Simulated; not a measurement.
SiAsN$_{2}$H$_{9}$: geometry relaxation (part 1 of 3)

SiAsN$_{2}$H$_{9}$, computed with RKS PBE0-D4/def2-TZVP.

The geometry is a transition state displaced along its imaginary mode. The reaction was set up to form Si1–As7 and N2–H6 and to break Si1–N2 and H6–As7 (atoms counted from 1 in the order of the input); sticks are drawn by distance alone. Figures and captions count atoms from 1; the log counts them from 0 in places.

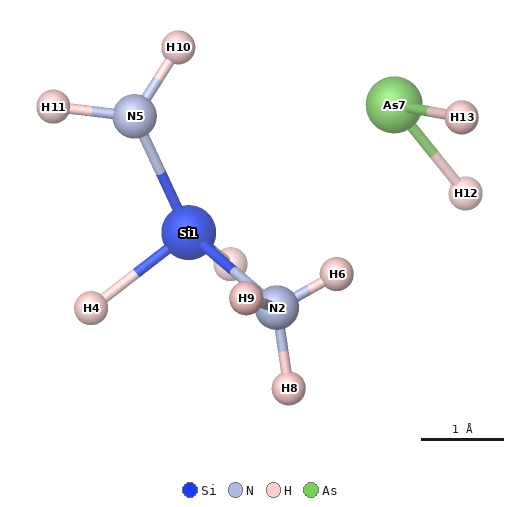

Fig. 1: The input geometry (ball-and-stick view, seen at a tilt; atoms are numbered from 1 in the order of the input).

### Summary

- outcome: converged
- total energy: −71833.9971 eV
- mean-field energy: −71833.7723 eV
- dispersion energy: −0.2248 eV
- SCF solution under orbital rotations: stable
- largest force (length of the vector) at the end: 0.004 eV/Å
- dipole moment: 2.29 D
- hardware: 8 threads of Arm Neoverse V2, 23 GiB of memory available, shared host
- wall time: 81 s (CPU time 9.3 min)
- peak memory: 0.61 GiB

### Input
```yaml
crystal:
  periodic: [false, false, false]
  atoms:
    - {symbol: Si, position_ang: [-0.777858, -0.666873, -0.109985]}
    - {symbol: N, position_ang: [0.542121, -0.359529, 1.268519]}
    - {symbol: H, position_ang: [-0.232581, -1.708164, -0.986866]}
    - {symbol: H, position_ang: [-1.711249, -1.449696, 0.816245]}
    - {symbol: N, position_ang: [-1.747841, 0.682373, -0.396852]}
    - {symbol: H, position_ang: [1.154035, 0.025943, 0.826233]}
    - {symbol: As, position_ang: [1.289800, 0.877386, -1.595349]}
    - {symbol: H, position_ang: [0.917427, -1.202003, 1.704369]}
    - {symbol: H, position_ang: [0.183151, 0.261234, 1.995513]}
    - {symbol: H, position_ang: [-1.435045, 1.355419, -1.079334]}
    - {symbol: H, position_ang: [-2.742953, 0.658580, -0.227250]}
    - {symbol: H, position_ang: [2.381958, -0.208101, -1.588365]}
    - {symbol: H, position_ang: [2.179034, 1.733530, -0.626779]}
basis:
  gaussian: {orbitals: def2-TZVP}
hamiltonian: {xc: pbe0, dispersion: d4}
relax: {f_tol: 0.005, max_steps: 200}
```

Launched with:
```bash
dft run in.yaml --threads 8 --pin off --events-out ev --progress --plain --max-ram 19148MiB
```

### The program's output
```
Functional definition: PBE0
  name "PBE0"
  cite "Adamo & Barone, J. Chem. Phys. 110, 6158 (1999) doi:10.1063/1.478522"
  cite "Perdew, Burke & Ernzerhof, Phys. Rev. Lett. 77, 3865 (1996) doi:10.1103/PhysRevLett.77.3865"
  parent pbe
  parameter a = 0.25
  parameter kappa = 0.804
  parameter beta = 0.06672455060314922
  exchange = (1 - a)*pbe_x(kappa = kappa, mu = beta*pi^2/3) + a*exact_x
  correlation = pbe_c(beta = beta)
1397 factors; their error is unknown
mean field evaluation 1: about -71821.4800 eV, gradient 7.5e1 eV
mean field evaluation 2: about -71811.5327 eV, gradient 9.6e1 eV
mean field evaluation 4: about -71831.5066 eV, gradient 5.6e0 eV
mean field evaluation 8: about -71831.5673 eV, gradient 1.0e-1 eV
mean field evaluation 16: about -71831.8458 eV, gradient 4.4e-4 eV
mean field -71831.84575441 eV, -2639.7716421006 hartree, gradient 4.4e-5 eV, S^2 0.000000; 0 other end points of the search recorded, 0 dependent functions left out
the calculation of the forces begins
reference -71831.84578727 eV, -2639.7716433084 hartree; 35, 35 occupied and 166, 166 virtual orbitals, 1397 factors
relax step   1: F+E_penalty+E_count = -71832.10271842 eV  Δ(F+E_penalty+E_count) = +0.000e0 eV  max|allowed force component| = 9.587e0 eV/Å  Δτ_max = 0.0000 Å  (29 SCF iters, accepted)
these checks for a lower state are left out or cut short: starts, cluster_reference, orbital_swaps, neighbouring_geometries, increment
1397 factors; their error is unknown
mean field -71832.97065676 eV, -2639.8129814996 hartree, gradient 7.2e-6 eV, S^2 0.000000; 0 other end points of the search recorded, 0 dependent functions left out
[... from here on the field's lines of each further geometry are left out, up to the last ...]
relax step   2: F+E_penalty+E_count = -71833.23010560 eV  Δ(F+E_penalty+E_count) = -1.127e0 eV  max|allowed force component| = 1.106e0 eV/Å  Δτ_max = 0.1930 Å  (31 SCF iters, accepted)
relax step   3: F+E_penalty+E_count = -71833.33741917 eV  Δ(F+E_penalty+E_count) = -1.073e-1 eV  max|allowed force component| = 7.766e-1 eV/Å  Δτ_max = 0.1681 Å  (29 SCF iters, accepted)
relax step   4: F+E_penalty+E_count = -71833.30517918 eV  Δ(F+E_penalty+E_count) = +3.224e-2 eV  max|allowed force component| = 9.238e-1 eV/Å  Δτ_max = 0.1927 Å  (30 SCF iters, rejected (line search))
relax step   5: F+E_penalty+E_count = -71833.38413185 eV  Δ(F+E_penalty+E_count) = -4.671e-2 eV  max|allowed force component| = 5.077e-1 eV/Å  Δτ_max = 0.0940 Å  (30 SCF iters, accepted)
relax step   6: F+E_penalty+E_count = -71833.40259947 eV  Δ(F+E_penalty+E_count) = -1.847e-2 eV  max|allowed force component| = 3.433e-1 eV/Å  Δτ_max = 0.1000 Å  (30 SCF iters, accepted)
relax step   7: F+E_penalty+E_count = -71833.42217565 eV  Δ(F+E_penalty+E_count) = -1.958e-2 eV  max|allowed force component| = 3.393e-1 eV/Å  Δτ_max = 0.1493 Å  (31 SCF iters, accepted)
relax step   8: F+E_penalty+E_count = -71833.43098906 eV  Δ(F+E_penalty+E_count) = -8.813e-3 eV  max|allowed force component| = 5.951e-1 eV/Å  Δτ_max = 0.1667 Å  (31 SCF iters, accepted)
relax step   9: F+E_penalty+E_count = -71833.47780053 eV  Δ(F+E_penalty+E_count) = -4.681e-2 eV  max|allowed force component| = 1.820e-1 eV/Å  Δτ_max = 0.2000 Å  (29 SCF iters, accepted)
relax step  10: F+E_penalty+E_count = -71833.51873516 eV  Δ(F+E_penalty+E_count) = -4.093e-2 eV  max|allowed force component| = 3.794e-1 eV/Å  Δτ_max = 0.1976 Å  (29 SCF iters, accepted)
relax step  11: F+E_penalty+E_count = -71833.57643142 eV  Δ(F+E_penalty+E_count) = -5.770e-2 eV  max|allowed force component| = 4.659e-1 eV/Å  Δτ_max = 0.1951 Å  (29 SCF iters, accepted)
relax step  12: F+E_penalty+E_count = -71833.64587018 eV  Δ(F+E_penalty+E_count) = -6.944e-2 eV  max|allowed force component| = 5.765e-1 eV/Å  Δτ_max = 0.1943 Å  (30 SCF iters, accepted)
relax step  13: F+E_penalty+E_count = -71833.72260740 eV  Δ(F+E_penalty+E_count) = -7.674e-2 eV  max|allowed force component| = 6.927e-1 eV/Å  Δτ_max = 0.1949 Å  (30 SCF iters, accepted)
relax step  14: F+E_penalty+E_count = -71833.80728453 eV  Δ(F+E_penalty+E_count) = -8.468e-2 eV  max|allowed force component| = 7.894e-1 eV/Å  Δτ_max = 0.1941 Å  (30 SCF iters, accepted)
relax step  15: F+E_penalty+E_count = -71833.88027242 eV  Δ(F+E_penalty+E_count) = -7.299e-2 eV  max|allowed force component| = 8.487e-1 eV/Å  Δτ_max = 0.1912 Å  (30 SCF iters, accepted)
relax step  16: F+E_penalty+E_count = -71833.96437706 eV  Δ(F+E_penalty+E_count) = -8.410e-2 eV  max|allowed force component| = 1.509e-1 eV/Å  Δτ_max = 0.1992 Å  (28 SCF iters, accepted)
relax step  17: F+E_penalty+E_count = -71833.97006613 eV  Δ(F+E_penalty+E_count) = -5.689e-3 eV  max|allowed force component| = 3.620e-1 eV/Å  Δτ_max = 0.1985 Å  (30 SCF iters, accepted)
relax step  18: F+E_penalty+E_count = -71833.97751967 eV  Δ(F+E_penalty+E_count) = -7.454e-3 eV  max|allowed force component| = 2.254e-1 eV/Å  Δτ_max = 0.0645 Å  (31 SCF iters, accepted)
relax step  19: F+E_penalty+E_count = -71833.98389967 eV  Δ(F+E_penalty+E_count) = -6.380e-3 eV  max|allowed force component| = 1.768e-1 eV/Å  Δτ_max = 0.2000 Å  (29 SCF iters, accepted)
relax step  20: F+E_penalty+E_count = -71833.98229717 eV  Δ(F+E_penalty+E_count) = +1.602e-3 eV  max|allowed force component| = 3.498e-1 eV/Å  Δτ_max = 0.2000 Å  (29 SCF iters, rejected (line search))
relax step  21: F+E_penalty+E_count = -71833.99071564 eV  Δ(F+E_penalty+E_count) = -6.816e-3 eV  max|allowed force component| = 3.058e-2 eV/Å  Δτ_max = 0.0998 Å  (30 SCF iters, accepted)
relax step  22: F+E_penalty+E_count = -71833.99145403 eV  Δ(F+E_penalty+E_count) = -7.384e-4 eV  max|allowed force component| = 7.652e-2 eV/Å  Δτ_max = 0.0725 Å  (30 SCF iters, accepted)
relax step  23: F+E_penalty+E_count = -71833.99211658 eV  Δ(F+E_penalty+E_count) = -6.626e-4 eV  max|allowed force component| = 1.335e-1 eV/Å  Δτ_max = 0.0662 Å  (30 SCF iters, accepted)
relax step  24: F+E_penalty+E_count = -71833.99322920 eV  Δ(F+E_penalty+E_count) = -1.113e-3 eV  max|allowed force component| = 7.211e-2 eV/Å  Δτ_max = 0.0095 Å  (32 SCF iters, accepted)
relax step  25: F+E_penalty+E_count = -71833.99489416 eV  Δ(F+E_penalty+E_count) = -1.665e-3 eV  max|allowed force component| = 4.598e-2 eV/Å  Δτ_max = 0.0684 Å  (30 SCF iters, accepted)
relax step  26: F+E_penalty+E_count = -71833.99573662 eV  Δ(F+E_penalty+E_count) = -8.425e-4 eV  max|allowed force component| = 7.169e-2 eV/Å  Δτ_max = 0.0917 Å  (29 SCF iters, accepted)
relax step  27: F+E_penalty+E_count = -71833.99621399 eV  Δ(F+E_penalty+E_count) = -4.774e-4 eV  max|allowed force component| = 4.633e-2 eV/Å  Δτ_max = 0.0270 Å  (31 SCF iters, accepted)
relax step  28: F+E_penalty+E_count = -71833.99557063 eV  Δ(F+E_penalty+E_count) = +6.434e-4 eV  max|allowed force component| = 8.924e-2 eV/Å  Δτ_max = 0.0885 Å  (30 SCF iters, rejected (line search))
relax step  29: F+E_penalty+E_count = -71833.99670215 eV  Δ(F+E_penalty+E_count) = -4.882e-4 eV  max|allowed force component| = 2.994e-2 eV/Å  Δτ_max = 0.0432 Å  (31 SCF iters, accepted)
relax step  30: F+E_penalty+E_count = -71833.99683958 eV  Δ(F+E_penalty+E_count) = -1.374e-4 eV  max|allowed force component| = 2.924e-2 eV/Å  Δτ_max = 0.0459 Å  (30 SCF iters, accepted)
relax step  31: F+E_penalty+E_count = -71833.99696396 eV  Δ(F+E_penalty+E_count) = -1.244e-4 eV  max|allowed force component| = 3.178e-2 eV/Å  Δτ_max = 0.0167 Å  (32 SCF iters, accepted)
relax step  32: F+E_penalty+E_count = -71833.99701847 eV  Δ(F+E_penalty+E_count) = -5.450e-5 eV  max|allowed force component| = 2.297e-2 eV/Å  Δτ_max = 0.0048 Å  (33 SCF iters, accepted)
relax step  33: F+E_penalty+E_count = -71833.99706598 eV  Δ(F+E_penalty+E_count) = -4.751e-5 eV  max|allowed force component| = 1.094e-2 eV/Å  Δτ_max = 0.0138 Å  (31 SCF iters, accepted)
relax step  34: F+E_penalty+E_count = -71833.99709009 eV  Δ(F+E_penalty+E_count) = -2.412e-5 eV  max|allowed force component| = 7.232e-3 eV/Å  Δτ_max = 0.0148 Å  (31 SCF iters, accepted)
relax step  35: F+E_penalty+E_count = -71833.99709492 eV  Δ(F+E_penalty+E_count) = -4.827e-6 eV  max|allowed force component| = 7.890e-3 eV/Å  Δτ_max = 0.0074 Å  (32 SCF iters, accepted)
relax step  36: F+E_penalty+E_count = -71833.99709634 eV  Δ(F+E_penalty+E_count) = -1.421e-6 eV  max|allowed force component| = 6.962e-3 eV/Å  Δτ_max = 0.0054 Å  (32 SCF iters, accepted)
the calculation of the forces begins
reference -71833.77233564 eV, -2639.8424426551 hartree; 35, 35 occupied and 166, 166 virtual orbitals, 1397 factors
relax step  37: F+E_penalty+E_count = -71833.99709883 eV  Δ(F+E_penalty+E_count) = -2.491e-6 eV  max|allowed force component| = 3.418e-3 eV/Å  Δτ_max = 0.0015 Å  (33 SCF iters, accepted)
1397 factors; their error is unknown
mean field evaluation 288: about -71833.7723 eV, gradient 7.8e-2 eV
```

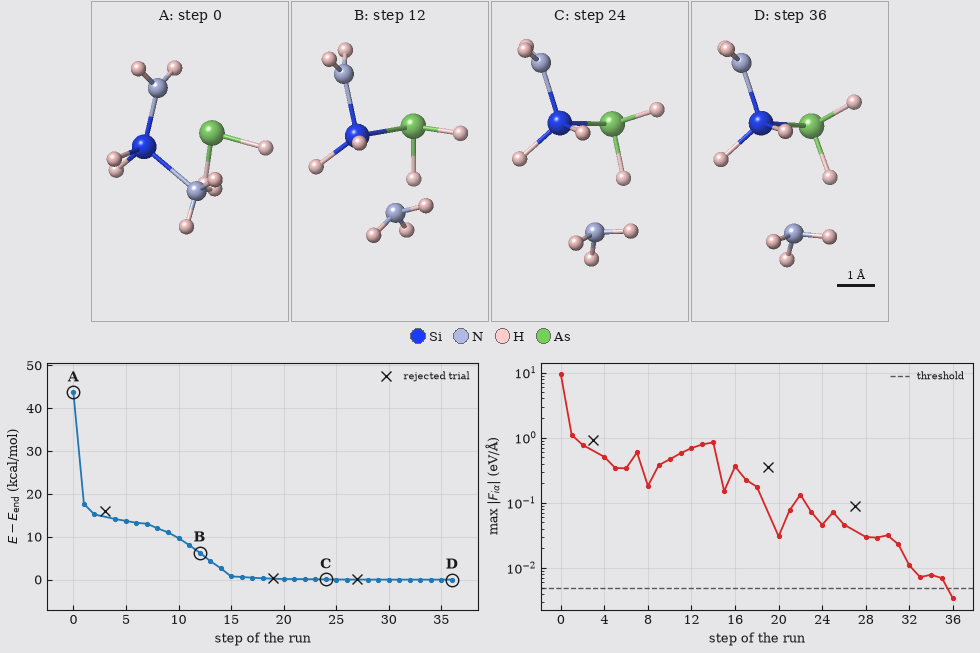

Fig. 2: Frames of the relaxation (ball-and-stick view, seen at a tilt) above the curves, on which the letters mark them (the first geometry is step 0 here and step 1 in the log).

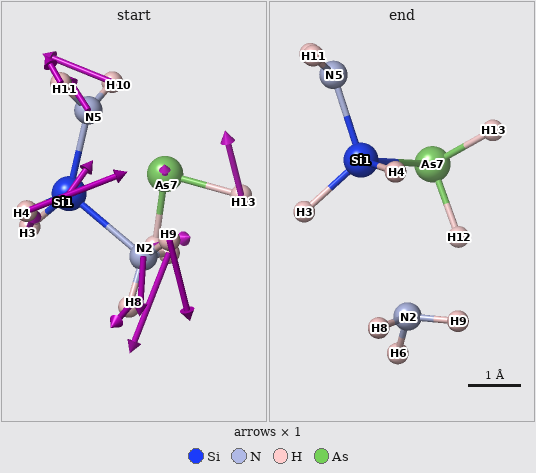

Fig. 3: Before (left) and after (right) the relaxation, at one scale (ball-and-stick view, seen at a tilt). The pink arrows give the displacements, at true length. Over 36 geometry steps the energy falls by 43.7 kcal/mol. The largest force component goes from 9.6 to 0.0034 eV/Å. The line search rejected the trial steps at points 3, 19, 27 (counted from 0) and went back. The atom that moves furthest after the best rigid fit is H4 (2.09 Å). By element the largest moves are H 2.09 Å, N 1.17 Å, Si 0.83 Å, As 0.24 Å. Distances before and after: Si1–N2 1.933 → 3.194 Å, Si1–As7 2.978 → 2.364 Å, N2–H6 0.848 → 1.013 Å, As7–H13 1.569 → 1.521 Å. Bonds break: Si1–N2 (1.93 → 3.19 Å). Among the angles that change: H3–Si1–N5 132.9° → 114.3°, H3–Si1–H4 103.0° → 109.7°, H4–Si1–N5 99.3° → 105.1°. (Atoms are counted from 1 in the order of the input.)

```
mean field -71833.77230038 eV, -2639.8424413594 hartree, gradient 2.3e-5 eV, S^2 0.000000; 1 other end points of the search recorded, 0 dependent functions left out
the calculation of the forces begins
reference -71833.77233564 eV, -2639.8424426551 hartree; 35, 35 occupied and 166, 166 virtual orbitals, 1397 factors
Total energy: -71833.99713409 eV, -2639.8507038457 hartree
Atom 0 at    -0.797471     0.069233    -0.425940 Å, force     0.001002    -0.002218    -0.000114 eV/Å
Atom 1 at     1.377230    -1.197122     1.541237 Å, force     0.003418     0.000191     0.001387 eV/Å
Atom 2 at    -0.606130    -1.398757    -0.604907 Å, force    -0.000277     0.001370     0.000216 eV/Å
Atom 3 at    -1.016271     0.372840     1.009173 Å, force     0.000026     0.000039     0.000153 eV/Å
Atom 4 at    -2.182775     0.710550    -1.239172 Å, force    -0.001867     0.000473    -0.001438 eV/Å
Atom 5 at     2.128605    -1.764859     1.168841 Å, force    -0.001529     0.001037     0.000042 eV/Å
Atom 6 at     1.013292     1.168435    -1.474950 Å, force    -0.000269    -0.000132    -0.000242 eV/Å
Atom 7 at     0.790173    -1.805481     2.098740 Å, force    -0.000364     0.000003     0.000080 eV/Å
Atom 8 at     1.793496    -0.521640     2.170577 Å, force    -0.001512    -0.001174    -0.001488 eV/Å
Atom 9 at    -2.243891     0.666502    -2.243937 Å, force     0.000099    -0.000077     0.001103 eV/Å
Atom 10 at    -3.093642     0.606712    -0.821186 Å, force     0.000622     0.000163    -0.000153 eV/Å
Atom 11 at     2.046261     0.645313    -0.493862 Å, force     0.000332     0.000237     0.000279 eV/Å
Atom 12 at     0.791122     2.448372    -0.684516 Å, force     0.000320     0.000088     0.000175 eV/Å
Dipole moment:    -0.016444    -0.327301     0.346860 e Å
```

### Trajectory as extended XYZ (Å, eV, eV/Å), 37 frames, from step=1 to step=37
```
13
Properties=species:S:1:pos:R:3:forces:R:3 step=1 energy=-71832.10272
Si   -0.7779   -0.6669   -0.1100    0.4148   0.1503   0.3184
N     0.5421   -0.3595    1.2685   -9.3043  -6.0745   6.8881
H    -0.2326   -1.7082   -0.9869   -0.0207  -0.2350  -0.1806
H    -1.7112   -1.4497    0.8162    0.2292   0.1801  -0.1551
N    -1.7478    0.6824   -0.3969   -0.1177   0.1292  -0.1875
H     1.1540    0.0259    0.8262    9.5865   6.1440  -6.6695
As    1.2898    0.8774   -1.5953    0.2942   0.0251   0.3135
H     0.9174   -1.2020    1.7044   -0.2224  -0.0248   0.0487
H     0.1832    0.2612    1.9955   -0.0025  -0.1418  -0.1509
H    -1.4350    1.3554   -1.0793   -0.1711   0.0631   0.0448
H    -2.7430    0.6586   -0.2273    0.0633   0.0296  -0.0350
H     2.3820   -0.2081   -1.5884   -0.2606   0.0191  -0.0135
H     2.1790    1.7335   -0.6268   -0.4886  -0.2645  -0.2214
13
Properties=species:S:1:pos:R:3:forces:R:3 step=2 energy=-71833.23011
Si   -0.6844   -0.6071   -0.1507    0.5052   0.2001  -0.1233
N     0.5621   -0.3669    1.3082   -0.9134  -0.8712   0.7281
H    -0.1905   -1.6886   -1.0274   -0.0684  -0.2746  -0.0674
H    -1.6101   -1.3903    0.7646   -0.0119   0.0308   0.0244
N    -1.7137    0.7068   -0.4327   -0.2489   0.1444  -0.0852
H     1.3200    0.0942    0.8578    1.1061   0.7301  -0.4310
As    1.1826    0.8170   -1.5765    0.0893  -0.0319   0.0708
H     0.8758   -1.2371    1.7407   -0.1206   0.0846  -0.0289
H     0.1518    0.2271    2.0276    0.0595  -0.0239  -0.0970
H    -1.4414    1.4023   -1.1097   -0.1999   0.0211   0.0459
H    -2.7040    0.6486   -0.2439    0.0584   0.0482  -0.0251
H     2.2518   -0.2800   -1.5721   -0.1044   0.0374   0.0394
H     2.0000    1.6742   -0.5860   -0.1511  -0.0952  -0.0507
13
Properties=species:S:1:pos:R:3:forces:R:3 step=3 energy=-71833.33742
Si   -0.5919   -0.5216   -0.2144   -0.0139  -0.1439  -0.2177
N     0.5827   -0.3661    1.3302    0.7766   0.2042  -0.0854
H    -0.1939   -1.6867   -1.0612   -0.0190  -0.1049  -0.0380
H    -1.5037   -1.3061    0.7158   -0.1476  -0.0815   0.1736
N    -1.7361    0.7223   -0.4546   -0.0589   0.2934  -0.2747
H     1.4303    0.1215    0.9817   -0.4500  -0.3091   0.4202
As    1.1812    0.7831   -1.6083   -0.1063   0.0255   0.1061
H     0.8190   -1.2692    1.7490   -0.0555   0.1934  -0.1544
H     0.1188    0.1958    2.0431    0.0666  -0.0018  -0.1181
H    -1.5732    1.4300   -1.1616   -0.1940  -0.1146   0.2294
H    -2.7058    0.6074   -0.1804    0.2926   0.0254  -0.1209
H     2.2226   -0.3326   -1.5594   -0.0605  -0.0009   0.0724
H     1.9499    1.6224   -0.5798   -0.0301   0.0148   0.0075
```
